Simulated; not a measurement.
# H_O in SiO2 (P3_121), charge 0, part 2 of 2

Aim: the structure, spin and electronic states of H_O in SiO2 (P3_121) with charge 0. The model is a cell of 72 host atoms with 1 O taken out and 1 H put in.

Plane-wave PAW DFT, r2SCAN; relaxation and single points of a defect supercell.

So far: The structure; Geometry, r2SCAN.

### 2. Geometry, r2SCAN (continued)

Level of this step: plane-wave PAW DFT, r2SCAN; relaxation of all atoms of a defect supercell; PAW set soft_1.

The steps of the relaxation:

| step | energy less that of the first step (eV) | largest force component (eV/Å) |
| --- | --- | --- |
| 1 | 0.0000 | 4.0178 |
| 2 | -2.1226 | 2.4231 |
| 3 | -3.3043 | 0.8440 |
| 4 | -3.3693 | 0.3617 |
| 5 | -3.3895 | 0.1189 |
| 6 | -3.4033 | 0.1948 |
| 7 | -3.4186 | 0.1910 |
| 8 | -3.4356 | 1.0160 |
| 9 | -3.4583 | 0.2602 |
| 10 | -3.4629 | 0.3018 |
| 11 | -3.4609 | 0.3186 |
| 12 | -3.4807 | 0.1248 |
| 13 | -3.4806 | 0.0661 |
| 14 | -3.4826 | 0.0281 |
| 15 | -3.4830 | 0.0216 |
| 16 | -3.4835 | 0.0189 |
| 17 | -3.4840 | 0.0181 |
| 18 | -3.4844 | 0.0127 |

Relaxation steps 11, 13 were tried and not accepted.

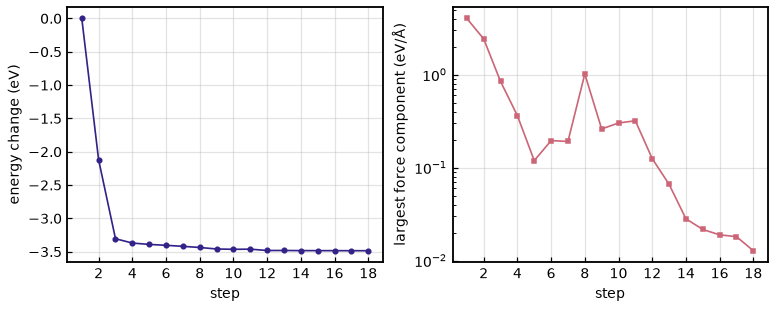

Energy and largest force along the relaxation.

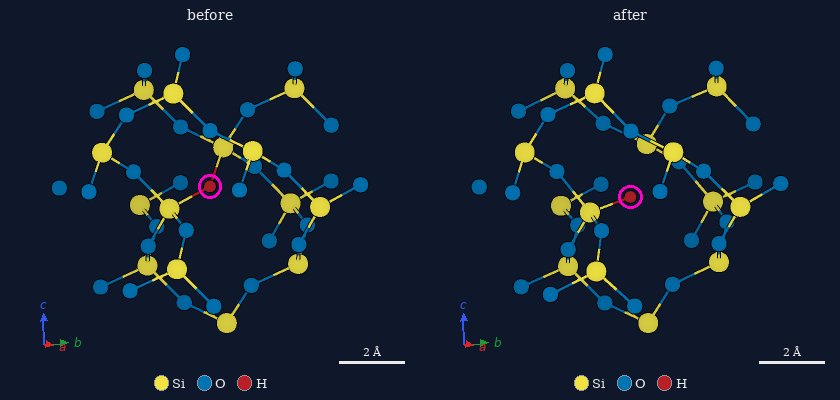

Before and after: the atoms that start within 5 Å of the centre. H14, which moves most, is ringed if it is among them. Bonds to atoms that aren't drawn are left out.

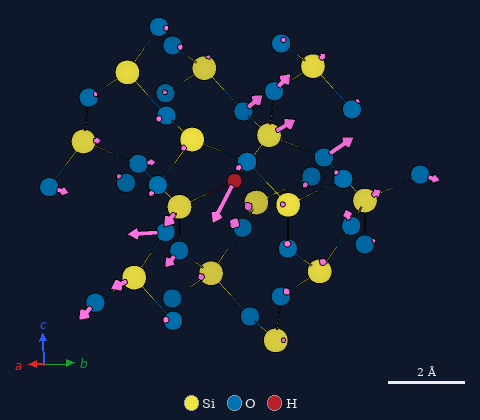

Displacements in the relaxation from the typed sites near the centre, exaggerated, the mean shift taken out; the longest in the cell stands for 0.42 Å. Bonds to atoms that aren't drawn are left out.

The atoms that moved most (Å, from the sites as typed, ahead of the random displacement, the mean shift of all atoms taken out):

| atom | dx | dy | dz | length |
| --- | --- | --- | --- | --- |
| H14 | 0.263 | -0.080 | -0.320 | 0.422 |
| O34 | -0.205 | 0.143 | 0.135 | 0.284 |
| O9 | 0.177 | -0.217 | -0.007 | 0.280 |
| Si30 | -0.179 | 0.108 | 0.092 | 0.228 |
| O15 | -0.157 | 0.074 | 0.102 | 0.201 |
| O40 | 0.174 | -0.039 | -0.092 | 0.201 |
| Si38 | 0.152 | -0.089 | -0.062 | 0.187 |
| O8 | 0.138 | -0.058 | -0.108 | 0.185 |

The largest force component ends at 0.0127 eV/Å, within the tolerance of 0.02 eV/Å. The energy fell by 3.48 eV, counted from the randomly displaced start.

Neighbours of H14 at the end:

| atom | distance (Å) |
| --- | --- |
| Si10 | 1.470 |
| Si30 | 2.243 |
| O9 | 2.487 |
| O16 | 2.513 |
| O4 | 2.530 |
| O26 | 3.054 |
| O35 | 3.107 |
| O15 | 3.218 |
| O34 | 3.220 |

Among the bonds that opened: Si30–H14 1.62 to 2.24 Å.

### 3. Single point on the relaxed structure

Defect states can disperse in a cell of this size, so the energy is taken again at a 2×2×2 shifted mesh, on the relaxed structure. This run also reports how far each state near the gap is spread, and the spin density at the nuclei.

The sampling is now a 2×2×2 shifted mesh.

The input, q0_M1.point/input.yaml:

```yaml
crystal:
  checkpoint: "../q0_M1.relax.run"
  host: checkpoint
basis:
  ecutwfc: 500
  xc_grid: 2
hamiltonian:
  xc: r2scan
  pseudopotentials: { kind: paw, paw: { folder: soft_1 } }
kpoints:
  mp_grid: { grid: [2, 2, 2], shift: [0.5, 0.5, 0.5] }
magnetization:
  spin_polarized: true
  initial_magnetization: 1
  spin_locking: { lock_magnetization: hard }
scf:
  occupations: { method: fermi_dirac, width: 0.01 }
  max_iter: 60
output:
  forces: true
  eigenvalues: true
  charged_corrections:
    epsilon: [2.49, 2.49, 2.52]
    static_epsilon: [4.64, 4.64, 4.86]
    defect_position: [0.293394, 0.427913, 0.558959]
  eigenstates: { localisation: true }
  populations: true
  efg: {}
checkpoint:
  read: "../q0_M1.relax.run"
  write: "../q0_M1.point.run"
  compress: false
  write_wavefunctions: false
  write_every: 100000
```

Started as:

```console
dft run input.yaml --threads 8 --pin off --max-ram 22609MiB --backend cpu --events-out ev --progress --plain --runs-dir out
```

Numbers of over 12 decimals in the logs are rounded to 6 here.

Output:

```text
[...]
crystal.checkpoint: the structure is that of <dir>, a `relax` run, at its step 18: its result, under r2scan at a charge of 0 e; 72 atoms read, 0 with a starting moment; crystal.structure_sha256 for this input is
[...]
Crystal: 72 atoms, lattice volume = 908.797 Å³
Basis set: ecut = 500 eV, 23025 PW (Γ), exchange–correlation on 144×144×160 points (8 copies of the dense FFT grid, shifted against one another)
Bands: 262, of which v1, the nominal top of the filled ones, is band 190 counted from 1 (189 counted from 0)
Symmetry: 1 space group operations
[...]
k-points: 4 of 8 (time reversal used)
[...]
Stability of the state it starts from, as read at its close in the collinear treatment: not read, because the mixer in use, unlike msr1, does not test its closes by its own steps (another_mixer); its run was given moments
Starting moments: Σ|m| = 1 μB on 72 of 72 sites; this step starts from the density that it was given
[...]
SCF iter   5: F=-42165.243661 eV  HF=-42165.243661 eV  |F-HF|=8.32e-9  |Δ(HF+E_count)|=   3.92e-8  Δρ=1.17e-6 (↑1.13e-6 ↓1.17e-6)  dr2=3.79e-8  dr2_τ=3.31e-10  dr2_m=2.93e-10  M=1.000 μB ∫|m|=1.083 μB  ethr=2.64e-11  ⟨swp⟩=8.4  Hψ=8759  notcnv=0
SCF 1 converged in 5 iterations: F = -42165.243661 eV  dr2 = 3.79e-8
[...]
this state was not tested for a lower state beside it, because the mixer in use, unlike msr1, does not test its closes by its own steps (another_mixer; see scf.mixing.algorithm and scf.lower_state_search)
SCF converged after 5 iterations
Magnetization: 1.0000 μB (190.0000 up, 189.0000 down)
Absolute magnetization: 1.0866 μB (∫|ρ↑−ρ↓|, with the PAW one-centre terms)
[...]
Per-site moments (μB) at R_I (Å): [(-8.585057377578383e-6, 0.665709), (8.158177779135727e-5, 0.664795), (2.0634649841974115e-5, 0.663097), [... 69 left out ...]
Free energy (F): -42165.243661 eV
[...]
Internal energy: -42165.243661 eV  (E = F + TS)
E sigma→0 (E₀):  -42165.243661 eV
Fermi energy:    6.770324 (↑ 7.298724, ↓ 4.931482) eV
[...]
--- Forces (eV/Å), atoms counted from 1 ---
  atom   1  Si     0.00191646    -0.00050941    -0.00051220
  atom   2  Si    -0.00218689    -0.00406061    -0.00437047
  [... 1 atom left out ...]
  atom   4  O      0.00967028    -0.00205310     0.01316673
  [... 4 atoms left out ...]
  atom   9  O     -0.00658028    -0.00646737    -0.00298755
  atom  10  Si     0.00627273    -0.00797353    -0.00832360
  [... 3 atoms left out ...]
  atom  14  H      0.00066750     0.00107708    -0.00338180
  atom  15  O      0.00136389     0.01223792     0.00202881
  atom  16  O     -0.00579847     0.00512964    -0.00104691
  [... 13 atoms left out ...]
  atom  30  Si    -0.00389610     0.00745226     0.00758716
  [... 3 atoms left out ...]
  atom  34  O      0.00114853    -0.00803420    -0.00339827
  atom  35  O      0.00361152    -0.01054782    -0.00754406
  [... 9 atoms left out ...]
  atom  45  O     -0.00052691    -0.00142781     0.00077214
  [... 27 atoms left out ...]
  max |Σ_I F_I| component: 1.95e-3 eV/Å
--- PAW observables at the nuclei: V_zz in 10²¹ V/m², potentials from the cell's mean, atoms counted from 1 ---
  [... 6 lines on atoms farther from the defect left out ...]
  atom   4  O  V_zz =    +8.815662   η = 0.2669   by run symmetry: allowed
            electrostatic potential = -619.156547 V   contact ρ = 2152.611735 e/Å³   contact ρ_s (e/Å³): all electrons +0.106892, valence +0.118201
  [... 8 lines on atoms farther from the defect left out ...]
  atom   9  O  V_zz =    +8.469903   η = 0.2698   by run symmetry: allowed
[...]
atom  10  Si V_zz =    -3.452381   η = 0.1450   by run symmetry: allowed
[...]
atom  14  H  V_zz =    +1.375353   η = 0.0350   by run symmetry: allowed
[...]
atom  15  O  V_zz =    +8.668493   η = 0.2240   by run symmetry: allowed
[...]
atom  16  O  V_zz =    +8.623863   η = 0.2320   by run symmetry: allowed
[...]
atom  30  Si V_zz =    -1.847168   η = 0.6547   by run symmetry: allowed
[...]
atom  34  O  V_zz =    +8.091856   η = 0.3837   by run symmetry: allowed
[...]
atom  35  O  V_zz =    +8.539298   η = 0.1731   by run symmetry: allowed
[...]
atom  45  O  V_zz =    +9.031067   η = 0.2404   by run symmetry: allowed
[...]
--- Band table (eV; the first three rows and the last of 8) ---
[...]
[... further k-points left out ...]
--- Löwdin populations: 72 sites ---
  site symbol       q [e]    m [muB]
     0     Si      2.1985     0.0003
     1     Si      2.2030     0.0016
  [... 1 atom left out ...]
     3      O      6.7864     0.0078
  [... 4 atoms left out ...]
     8      O      6.7919     0.0153
     9     Si      2.4517     0.0940
  [... 3 atoms left out ...]
    13      H      1.1404    -0.0245
    14      O      6.7746     0.0452
    15      O      6.7862     0.0010
  [... 13 atoms left out ...]
    29     Si      2.6209     0.6552
  [... 3 atoms left out ...]
    33      O      6.7744     0.0634
    34      O      6.7808     0.0430
  [... 9 atoms left out ...]
    44      O      6.7916     0.0011
  [... 27 atoms left out ...]
  spilling = 0.013755 (of n_electrons = 379.000000)
```

The job ended after 2.3 min (8 threads of Arm Neoverse V2, shared host; peak memory 10 GiB; 15 min of CPU time).

In the SCF lines HF is the Harris–Foulkes energy and dr2 the Hartree energy of the density residual, in eV; the loop may stop once dr2 is under the threshold and the program's other checks hold. Hψ counts applications of the Hamiltonian.

Under r2SCAN at a 2×2×2 shifted mesh the largest force component on this structure is 0.01 eV/Å.

States next to the filling edge at the first k-point, on the run's own zero (eigenstates.tsv). The participation number counts the atoms that a state is spread over, of 72; bands count from 0.

| spin | band | energy (eV) | occupation | participation | largest share on | share |
| --- | --- | --- | --- | --- | --- | --- |
| down | 183 | 1.733 | 1.00 | 30.0 | O72 | 0.08 |
| down | 184 | 1.808 | 1.00 | 38.0 | O70 | 0.05 |
| down | 185 | 1.827 | 1.00 | 27.7 | O5 | 0.09 |
| down | 186 | 1.843 | 1.00 | 34.7 | O68 | 0.06 |
| down | 187 | 1.881 | 1.00 | 40.2 | O16 | 0.04 |
| down | 188 | 1.898 | 1.00 | 40.0 | O63 | 0.04 |
| down | 189 | 7.982 | 0.00 | 5.0 | Si30 | 0.37 |
| down | 190 | 9.402 | 0.00 | 63.1 | H14 | 0.03 |
| down | 191 | 9.935 | 0.00 | 41.0 | H14 | 0.08 |
| down | 192 | 10.151 | 0.00 | 55.3 | O8 | 0.04 |
| down | 193 | 10.370 | 0.00 | 45.7 | O4 | 0.05 |
| up | 184 | 1.796 | 1.00 | 33.4 | O61 | 0.06 |
| up | 185 | 1.821 | 1.00 | 26.1 | O5 | 0.09 |
| up | 186 | 1.838 | 1.00 | 33.0 | O68 | 0.06 |
| up | 187 | 1.871 | 1.00 | 41.5 | O42 | 0.04 |
| up | 188 | 1.893 | 1.00 | 38.3 | O23 | 0.04 |
| up | 189 | 5.581 | 1.00 | 4.5 | Si30 | 0.40 |
| up | 190 | 9.331 | 0.00 | 57.8 | H14 | 0.05 |
| up | 191 | 9.775 | 0.00 | 26.3 | H14 | 0.13 |
| up | 192 | 10.059 | 0.00 | 39.3 | H14 | 0.09 |
| up | 193 | 10.267 | 0.00 | 41.1 | H14 | 0.08 |
| up | 194 | 10.406 | 0.00 | 48.3 | O35 | 0.04 |

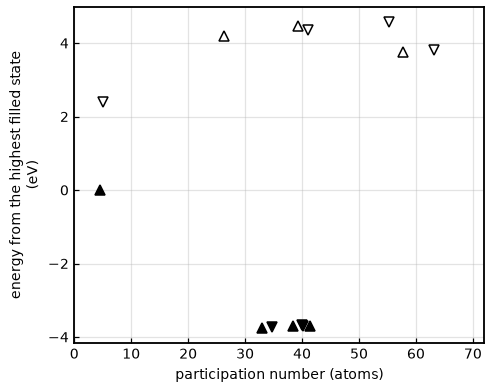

States next to the filling edge at the first k-point: energy against spread. Filled marks are occupied, open marks empty; triangles up and down are the spins.

Under r2SCAN at the first k-point of a 2×2×2 shifted mesh, the highest filled state is spin up, spread over 4 of 72 atoms, and the lowest empty one, 2.40 eV above it, is spin down, spread over 5 of 72 atoms.

Valence electrons by atom (Löwdin), nearest atoms first, with the excess over far atoms of the same element, which can also hold differences between inequivalent host sites (the log counts sites from 0):

| atom | distance from the centre (Å) | electrons | excess |
| --- | --- | --- | --- |
| H14 | 0.42 | 1.140 | - |
| Si10 | 1.75 | 2.452 | 0.252 |
| Si30 | 1.83 | 2.621 | 0.421 |
| O16 | 2.55 | 6.786 | -0.005 |
| O4 | 2.75 | 6.786 | -0.005 |
| O35 | 2.76 | 6.781 | -0.011 |
| O15 | 2.82 | 6.775 | -0.017 |
| O9 | 2.86 | 6.792 | 0.001 |

The largest moments in the atoms' spheres: Si30 0.11, O34 0.06, O15 0.05, O35 0.04, H14 0.02, Si10 0.02 μB.

Contact couplings A = (2/3) μ0 ge μB gN μN ρs / (2S h), for each element's most abundant magnetic isotope:

| atom | isotope | distance from the centre (Å) | contact spin density (e/Å³) | A (MHz) |
| --- | --- | --- | --- | --- |
| Si30 | 29Si | 1.83 | 9.79 | -1289.5 |
| Si10 | 29Si | 1.75 | 2.22 | -292.7 |
| O35 | 17O | 2.76 | 0.964 | -86.6 |
| O15 | 17O | 2.82 | 0.876 | -78.7 |
| O34 | 17O | 2.89 | 0.743 | -66.7 |
| O9 | 17O | 2.86 | 0.323 | -29.1 |
| Si65 | 29Si | 4.05 | 0.0958 | -12.6 |
| O4 | 17O | 2.75 | 0.107 | -9.6 |
| H14 | 1H | 0.42 | 0.0130 | 8.6 |
| Si11 | 29Si | 3.95 | 0.0637 | -8.4 |

From the caveats of place-levels on the r2SCAN run of this state at a 2×2×2 shifted mesh, each cut to its opening words:

- charge 0 (1 μB): its displacements don't fall off away from the defect: farther atoms stand 0.038 Å off the host's places
- charge 0 (1 μB): flagged: stability check not made

### 4. Results

```yaml
charge: 0
total_moment: 1.00 μB, locked in the input
energy_gained_in_the_first_finished_relaxation_of_this_state_as_set_up: 3.48 eV, from the randomly displaced start
largest_displacement_from_the_ideal_sites: 0.42 Å
neighbours_of_h14: Si 1.47, Si 2.24, O 2.49, O 2.51, O 2.53, O 3.05, O 3.11 Å
move_of_h14_off_its_site: 0.42 Å
highest_filled_state_at_the_first_k_point: spin up, spread over 4 of 72 atoms
lowest_empty_state_at_the_first_k_point: 2.40 eV above it, spin down, spread over 5 of 72 atoms
largest_contact_hyperfine_coupling: -1290 MHz (29Si, Si30)
```

In words: At charge 0 the cell relaxes by 3.48 eV from its start (a figure that depends in part on that start) in its first finished relaxation; after the last one (r2SCAN) atoms stand up to 0.42 Å from the ideal sites; at the first k-point the highest filled state is spread over 4 of 72 atoms and the lowest empty one lies 2.40 eV above it. place-levels (r2SCAN) holds charge 0 at 1 μB, and puts (+1/0) at 4.10 eV and (0/−1) at 4.52 eV above the valence top, with a gap of 6.60 eV. The energy fell by 3.484 eV from the randomly displaced start; against the sites as typed, H14 ends farthest off, by 0.42 Å, once the mean shift is taken out. Keep in mind: r2SCAN makes the gap too small and tends to spread out bound carriers.

[Logs are printed without paths, hosts, clocks, repeated set-up lines and the standing remarks that a program may print on its own settings, such as how far it seeks lower states.]

[Hosts, paths, dates, database ids (printed as entryN), source tags and the programs' standing remarks are cut or masked in the printed files.]

[A defect's name tells the site on which it was built; relaxed atoms can leave that site.]

[For some hosts the program warned that the k-mesh of the response run may be too coarse for force constants and the static dielectric constant; such warnings are not shown here.]
